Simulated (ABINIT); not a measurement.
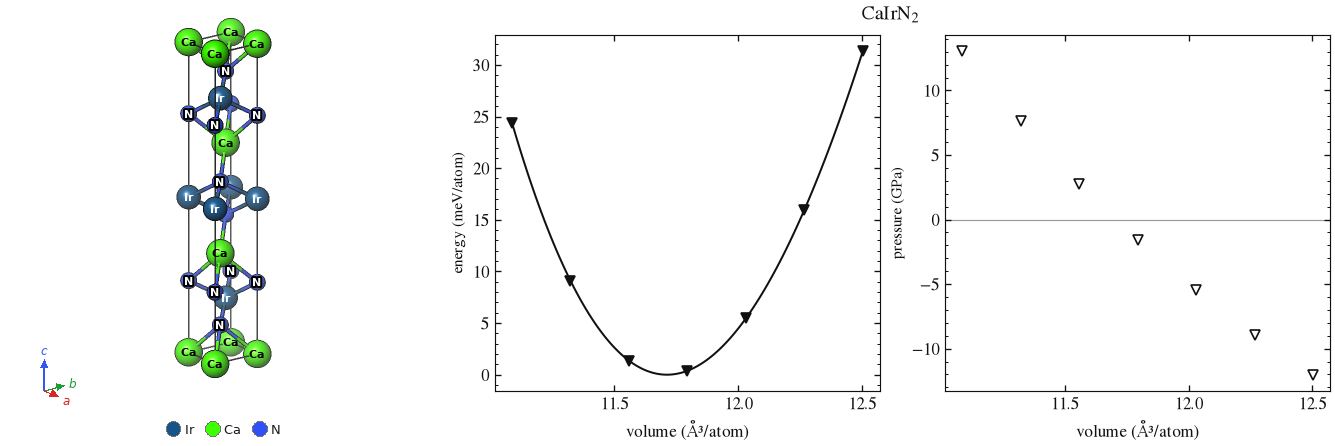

The figure shows the energy and pressure against volume for CaIrN₂, space group R-3m (No. 166). The conventional cell is drawn beside the plot.

The given structure:
```
Ir Ca N
1.0
     1.64885    0.95196    5.00940
    -1.64885    0.95196    5.00940
     0.00000   -1.90393    5.00940
Ir Ca N
1 1 2
Cartesian
  0.0000 0.0000 7.5141
  0.0000 0.0000 0.0000
  0.0000 0.0000 3.4697
  0.0000 0.0000 11.5585
```

How it was computed, with ABINIT 10.8.3: plane-wave DFT, no spin polarisation; energies at scaled volumes of the given cell, shape and fractions fixed, counted from the fit's minimum, third-order Birch-Murnaghan fit. Level: PBE.

k mesh 9×9×9; occupations Fermi–Dirac; smearing width 0.05 eV; potentials JTH PAW PBE v2.0; wave cutoff 707.5 eV; program settings ecut fine grid 1306.15 eV.

Question: Give the fitted equation-of-state parameters.

Answer: A third-order Birch–Murnaghan fit gives V0 = 11.71 Å³/atom, B0 = 212 GPa and B′ = 4.5.

Question: What does the pressure do across the range?

Answer: It falls from 13.05 GPa at volume 11.09 Å³/atom to −12.02 GPa at 12.50 Å³/atom, and changes sign near 11.71 Å³/atom.

Limits of the calculation: pressures at fixed basis lie under the slope of the energies; shape and atomic fractions are frozen while scaling, which makes layered, chain and framework solids too stiff.

The computed values:

| volume (Å³/atom) | energy (meV/atom) | pressure (GPa) |
| --- | --- | --- |
| 11.09 | 24.35 | 13.05 |
| 11.32 | 9.07 | 7.60 |
| 11.56 | 1.35 | 2.74 |
| 11.79 | 0.40 | −1.59 |
| 12.03 | 5.47 | −5.46 |
| 12.27 | 15.95 | −8.92 |
| 12.50 | 31.34 | −12.02 |

Run time: the PBE equation of state behind this (4 atoms in its input) took 29 min (wall time) on one thread of Arm Neoverse V2. Command: `abinit run.abi > log 2>&1`. The host was shared with other jobs.
